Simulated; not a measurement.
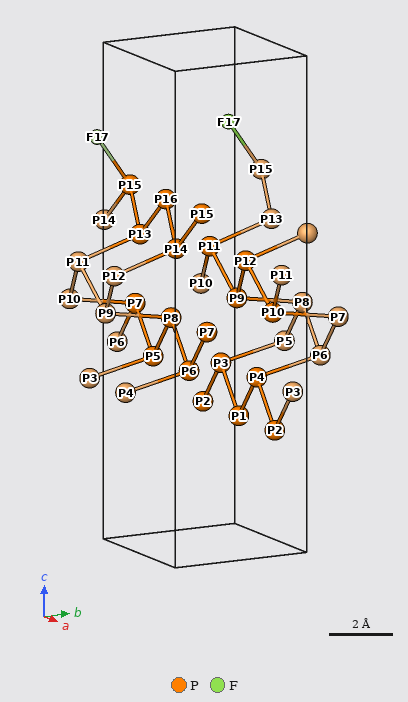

Fig. 1: The input geometry (ball-and-stick view of the cell of the calculation, with the vacuum cut short, seen slightly off an axis; neighbours outside the cell are drawn fainter; atoms are numbered from 1 in the order of the input). Near neighbours in the crystal (not all of them lie inside the picture): P has 2 P at 2.16 to 2.23 Å; P has 3 P at 2.16 to 2.25 Å; P has 1 F at 2.14 Å and 2 P at 2.16 Å; F has 1 P at 2.14 Å.

Single-point calculation of P₁₆F (part 1 of 2)

- system: P₁₆F (slab, 17 atoms in the cell)
- method: DFT PBE+D3(BJ), scalar-relativistic, plane waves, PAW, no spin polarisation

The structure derives from an entry of the Crystallography Open Database. It belongs to a series of runs on one base structure; here: F lifted by +0.70 A from its best place. Figures and captions count atoms from 1; the log counts them from 0 in places.

## Input file
```yaml
crystal:
  lattice:
    - [6.6450484625, 0.0, 0.0]
    - [-1.6612621156, 5.0957603527, 0.0]
    - [0.0, 0.0, 26.734506721]
  atoms:
    - { symbol: P, position: [0.4468098299, 0.7872393196, 0.317941157] }
    - { symbol: P, position: [0.9468098299, 0.7872393196, 0.317941157] }
    - { symbol: P, position: [0.1968098299, 0.7872393196, 0.3734579102] }
    - { symbol: P, position: [0.6968098299, 0.7872393196, 0.3734579102] }
    - { symbol: P, position: [0.3031901701, 0.2127606804, 0.3958715733] }
    - { symbol: P, position: [0.8031901701, 0.2127606804, 0.3958715733] }
    - { symbol: P, position: [0.0531901701, 0.2127606804, 0.4513883264] }
    - { symbol: P, position: [0.5531901701, 0.2127606804, 0.4513883264] }
    - { symbol: P, position: [0.4435563462, 0.7738938339, 0.4608262082] }
    - { symbol: P, position: [0.9435563462, 0.7738938339, 0.4608262082] }
    - { symbol: P, position: [0.1782050437, 0.712338229, 0.5153751434] }
    - { symbol: P, position: [0.6782050437, 0.712338229, 0.5153751434] }
    - { symbol: P, position: [0.2819290759, 0.1260341662, 0.5445692564] }
    - { symbol: P, position: [0.7819290759, 0.1260341662, 0.5445692564] }
    - { symbol: P, position: [0.0448537468, 0.177734491, 0.5952537821] }
    - { symbol: P, position: [0.5448537468, 0.177734491, 0.5952537821] }
    - { symbol: F, position: [0.0448537468, 0.927734491, 0.6575845941] }
basis:
  ecutwfc: 420
kpoints:
  mp_grid: { grid: [5, 6, 1] }
hamiltonian:
  xc: pbe
  dispersion: d3bj
scf:
  occupations: { method: gaussian, width: 0.1 }
output:
  forces: true
  stress: true
  eigenvalues: true
  write_density: true
  write_potential: true
  elf: true
  volumetric_format: npy
efield:
  axis: 3
  dipole_correction: true
  ramp_width: 0.04
```

Run on 2 threads of Arm Neoverse V2, 24 GiB of memory available, shared host.

Launched with:
```bash
dft run input.yaml --threads 2 --pin off --max-ram 5120MiB --backend cpu --events-out ev --progress --plain --runs-dir out
```

## What the program printed
```
Engine: dft, aarch64-unknown-linux-gnu
Pseudopotentials: kind: paw
Pseudopotential: P, paw, valence charge 5, recommended cutoff 420 eV (normal), P.paw
Pseudopotential: F, paw, valence charge 7, recommended cutoff 420 eV (normal), F.paw
Functional definition: PBE
  parameter kappa = 0.804
  parameter beta = 0.06672455060314922
  exchange = pbe_x(kappa = kappa, mu = beta*pi^2/3)
  correlation = pbe_c(beta = beta)
Crystal: 17 atoms, lattice volume = 905.272 Å³
Basis set: ecut = 420 eV, 17635 PW (Γ), exchange–correlation on 90×72×360 points (8 copies of the dense FFT grid, shifted against one another)
Bands: 61, of which v1, the nominal top of the filled ones, is band 44 counted from 1 (43 counted from 0)
Symmetry: 1 space group operations
Space group: P1 (ITA 1), of the structure as read, at distance tolerance 9.7e-5 Å
k-points: 16 of 30 (time reversal used)
Non-local potential: P, projectors of the file, l = 0: 2, l = 1: 2, l = 2: 2
Non-local potential: F, projectors of the file, l = 0: 2, l = 1: 2, l = 2: 1
PAW form: soft (Blöchl's): semilocal exchange-correlation on the pseudo side does not see the compensation charge
PAW one-centre angular grid: P, 110 points (default); XC on 64 Gauss nodes
PAW one-centre angular grid: F, 110 points (default); XC on 64 Gauss nodes
Initial density: superposition of atomic densities (neutral atoms: chi_scale 0, normalization atom), corrected by the library's trained network
Initial wavefunctions: pseudopotential atomic-orbital guess
Functional: x = pbe(κ = 0.804, μ = 0.2195149727645171), c = pbe(β = 0.06672455060314922)
SCF iter   1: F=—  HF=-12899.595875 eV  |F-HF|=—  |Δ(HF+E_count)|=         —  Δρ=3.07e-3  dr2=2.33e-1  ethr=1.77e-3  p=-0.322 e·Å  D=-6.43e-2 V/Å  ΔV_dip=1.72 eV  dr2_dipole=1.20e-4  V_vac-E_F(+/−)=7.32/5.60 eV  ⟨swp⟩=10.8  Hψ=6414  notcnv=0  defer=7
efield: sawtooth ramp at fractional position 0.9678 (placed from the atoms, in the widest stretch of the axis that holds none; the zero of the levels goes with the place), width 0.0400; the density the first Hamiltonian is built on has a dipole p = -0.322 e·Å; the dipole correction subtracts the counter field D = -6.43e-2 V/Å, which shifts the + side's vacuum level by +1.72 eV against the − side's; the planar-averaged density in the ramp window peaks in size at 1.9e-6 e/Å³
preconditioner: auto → LDOS  [metal: Δε(μ)=0.040 eV  Ē_g=8.538 eV  σ=0.100 eV  W_gap=0.22  n_scr=90 (ndim 8)  ℏωp=11.4 eV  f_vac=0.595  D(μ)=8.87/eV (n_scr^D=36)  β→1.0]
SCF iter   2: F=—  HF=-12899.558295 eV  |F-HF|=—  |Δ(HF+E_count)|=   3.76e-2  Δρ=2.06e-3  dr2=6.45e-2  ethr=2.68e-4  p=-0.346 e·Å  D=-6.92e-2 V/Å  ΔV_dip=1.85 eV  dr2_dipole=2.72e-3  V_vac-E_F(+/−)=7.11/5.26 eV  ⟨swp⟩=2.4  Hψ=1826  notcnv=0  defer=121
SCF iter   3: F=—  HF=-12899.551237 eV  |F-HF|=—  |Δ(HF+E_count)|=   7.06e-3  Δρ=9.68e-4  dr2=3.33e-2  ethr=7.41e-5  p=-0.349 e·Å  D=-6.98e-2 V/Å  ΔV_dip=1.87 eV  dr2_dipole=1.59e-3  V_vac-E_F(+/−)=7.17/5.30 eV  ⟨swp⟩=2.0  Hψ=1450  notcnv=0  defer=121
SCF iter   4: F=—  HF=-12899.548278 eV  |F-HF|=—  |Δ(HF+E_count)|=   2.96e-3  Δρ=5.79e-4  dr2=1.15e-2  ethr=3.83e-5  p=-0.351 e·Å  D=-7.02e-2 V/Å  ΔV_dip=1.88 eV  dr2_dipole=9.12e-4  V_vac-E_F(+/−)=7.15/5.27 eV  ⟨swp⟩=2.6  Hψ=1358  notcnv=0  defer=121
SCF iter   5: F=—  HF=-12899.547039 eV  |F-HF|=—  |Δ(HF+E_count)|=   1.24e-3  Δρ=3.04e-4  dr2=3.25e-3  ethr=1.32e-5  p=-0.354 e·Å  D=-7.07e-2 V/Å  ΔV_dip=1.89 eV  dr2_dipole=4.80e-4  V_vac-E_F(+/−)=7.14/5.25 eV  ⟨swp⟩=2.6  Hψ=1397  notcnv=0  defer=121
SCF iter   6: F=—  HF=-12899.546693 eV  |F-HF|=—  |Δ(HF+E_count)|=   3.46e-4  Δρ=1.18e-4  dr2=3.98e-4  ethr=3.73e-6  p=-0.354 e·Å  D=-7.08e-2 V/Å  ΔV_dip=1.89 eV  dr2_dipole=8.10e-5  V_vac-E_F(+/−)=7.14/5.25 eV  ⟨swp⟩=2.6  Hψ=1346  notcnv=0  defer=121
SCF iter   7: F=—  HF=-12899.546674 eV  |F-HF|=—  |Δ(HF+E_count)|=   1.86e-5  Δρ=3.62e-5  dr2=1.78e-5  ethr=4.57e-7  p=-0.353 e·Å  D=-7.06e-2 V/Å  ΔV_dip=1.89 eV  dr2_dipole=1.26e-6  V_vac-E_F(+/−)=7.14/5.25 eV  ⟨swp⟩=2.6  Hψ=1492  notcnv=0  defer=121
SCF iter   8: F=—  HF=-12899.546617 eV  |F-HF|=—  |Δ(HF+E_count)|=   5.73e-5  Δρ=1.29e-5  dr2=2.81e-6  ethr=2.04e-8  p=-0.353 e·Å  D=-7.06e-2 V/Å  ΔV_dip=1.89 eV  dr2_dipole=1.74e-7  V_vac-E_F(+/−)=7.14/5.25 eV  ⟨swp⟩=2.0  Hψ=1487  notcnv=0  defer=23
SCF iter   9: F=—  HF=-12899.546619 eV  |F-HF|=—  |Δ(HF+E_count)|=   1.54e-6  Δρ=4.22e-6  dr2=2.62e-7  ethr=3.22e-9  p=-0.353 e·Å  D=-7.06e-2 V/Å  ΔV_dip=1.89 eV  dr2_dipole=1.77e-9  V_vac-E_F(+/−)=7.14/5.26 eV  ⟨swp⟩=2.1  Hψ=1464  notcnv=0  defer=23
SCF iter  10: F=-12899.546619 eV  HF=-12899.546619 eV  |F-HF|=8.76e-8  |Δ(HF+E_count)|=   5.57e-7  Δρ=1.45e-6  dr2=3.90e-8  ethr=1.15e-10  p=-0.353 e·Å  D=-7.06e-2 V/Å  ΔV_dip=1.89 eV  dr2_dipole=1.25e-9  V_vac-E_F(+/−)=7.14/5.26 eV  ⟨swp⟩=21.9  Hψ=10232  notcnv=0
SCF 1 converged in 10 iterations: F = -12899.546619 eV  dr2 = 3.90e-8
  greatest PAW one-centre occupation: 0.934 electrons in one spin orbital (limit 2), on the F atom at site 16 (counted from 0), in its partial waves of l = 0
```

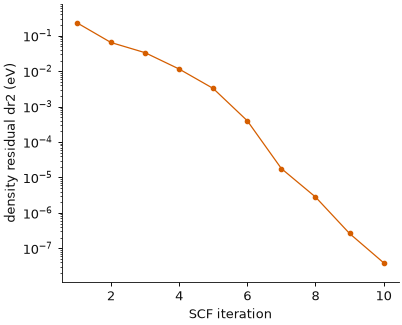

Fig. 2: Convergence of the self-consistent field: density residual dr2 against the SCF iteration. The residual falls at every step.

```
WARN: The output density's exchange-correlation potential varies sharply where the density is thin. Do not read a vacuum level from v_tot or v_xc, or from such a field of the output density. On a cell that repeats whose density bears no net charge and no dipole along the vacuum's axis use v_es (v_loc + v_h of the components); under efield.dipole_correction with no amplitude use v_es + v_field, which holds any external_charges[].barrier, or the levels of the report's work_function block, which leave it out; under a non-zero efield.amplitude the vacuum is tilted and has no level; on a cell that repeats and bears such a dipole with no correction it is tilted too, and efield.dipole_correction with no amplitude gives each side of its ramp a level where efield: is served; in a cell that repeats whose density bears a net charge (total_charge, or a fill off its count) it is curved and has none; of a slab under crystal.periodic whose density bears no net charge use v_es, which has a level on each side, short of where the two are joined; of another it falls or rises all the way out and has none; of a slab beside external_charges read slab_vacuum_level instead, which it has where they leave it neutral. The grid or the basis barely resolves most such structure, and the values can differ between equally converged runs; as a rule a tighter scf.convergence.dr2_threshold does not remove it. Where the density itself ripples (under the LDA too) a higher basis.ecutwfc lessens it. The files hold the spikes' plane waves up to the density's cutoff. Files: v_tot_of_output_density and the like, and their columns of v_z.tsv (output.write_potential); v_xc_of_output_density and the like, and their columns of v_comp_z.tsv (output.write_potential_components). Measured: with its Gaussian average of σ = 0.25 Å subtracted twice, the exchange-correlation potential is over 0.1 eV at 470 of the grid points where the equally averaged density (valence and model cores) is under 1e-3 e/Å³, and 0.444 eV at the most among them, at an averaged density of 8.4e-4 e/Å³. The input density's (outcome.potential() and, of a run that writes arrays, v_tot and v_xc) is over 0.1 eV, so measured, at 461 points of its own thin density, 0.446 eV at the most. See output.write_potential in the manual, Limitations
SCF converged after 10 iterations
Free energy (F): -12899.546619 eV
Harris-Foulkes:  -12899.546619 eV  (|F-HF|=8.76e-8)
Internal energy: -12899.501662 eV  (E = F + TS)
E sigma→0 (E₀):  -12899.524141 eV
Entropy (-TS):   -0.044958 eV (-2.645 meV/atom)
Fermi energy:    -1.653498 eV
Dipole field:    D = -0.070621 V/Å  (p = -0.353305 e·Å, saw-weighted, corrected)
Work function:   Φ+ = 7.1434 eV   Φ− = 5.2554 eV
Levels:          The Fermi level and band energies are counted from a zero that moves with the ramp; work functions are not
--- Per-component energies (eV) ---
  E_band       = -695.179060
  E_kinetic    = 1318.904642
  E_local      = -40314.363926  (includes V_loc(G=0)·N_el)
  E_nonlocal   = 614.443208
  E_hartree    = 19468.801471
  E_xc         = -1055.976852
  E_vxc        = -1064.395334  (∫ρ·V_xc dr)
  E_paw        = -9308.373186  (= ΣΔE_a)
  E_vpaw       = -184.968436  (= ΣTr[D̂ρ^β])
  E_aug_tail   = 0.002067  (compensation charges beyond the density's cutoff)
  E_efield     = 0.012475  (sawtooth field / dipole correction)
  E_vefield    = -2.401982  (∫n·V_field dr)
  E_ewald      = 16381.928215
  E_disp       = -4.879777  (pairwise vdW)
  E_smearing   = -0.044958  (= −TS)
  E_closure    = 0.000000  (closes the sum)
  Σ components = -12899.546619   (vs F -12899.546619, Δ=0.00e0)
--- Forces (eV/Å), atoms counted from 1 ---
  atom   1  P      0.00287609    -0.14768503     1.09567157
  atom   2  P      0.00308247    -0.11762060     1.11829654
  atom   3  P      0.01710736     0.35227920    -1.15791313
  atom   4  P     -0.01310323     0.31773214    -1.19513826
  atom   5  P     -0.04083389     0.23102263    -0.31049293
  atom   6  P      0.01857800     0.18015963    -0.29994927
  atom   7  P      0.03724270    -0.52146108     0.13493107
  atom   8  P      0.01937087    -0.56202091     0.16165587
  atom   9  P     -0.02484813     0.05240099     0.08015210
  atom  10  P      0.02881093     0.09191435    -0.01156899
  atom  11  P      0.01307281    -0.04912565     0.08414401
  atom  12  P     -0.03523380     0.08667013     0.04166100
  atom  13  P      0.25446053    -0.22041572    -0.32239936
  atom  14  P     -0.29520471    -0.43471950    -0.22648893
  atom  15  P      0.73630244    -0.68946607     2.97077661
  atom  16  P     -0.05984520     0.01720516     0.39657230
  atom  17  F     -0.66182923     1.41312824    -2.55989469
  max |Σ_I F_I| component: 1.55e-5 eV/Å
```

Cost: the PBE+D3(BJ) single point behind this (17 atoms in its input) took 61 s of wall time on 2 threads of Arm Neoverse V2. The machine was shared with other jobs. The program was a development build.
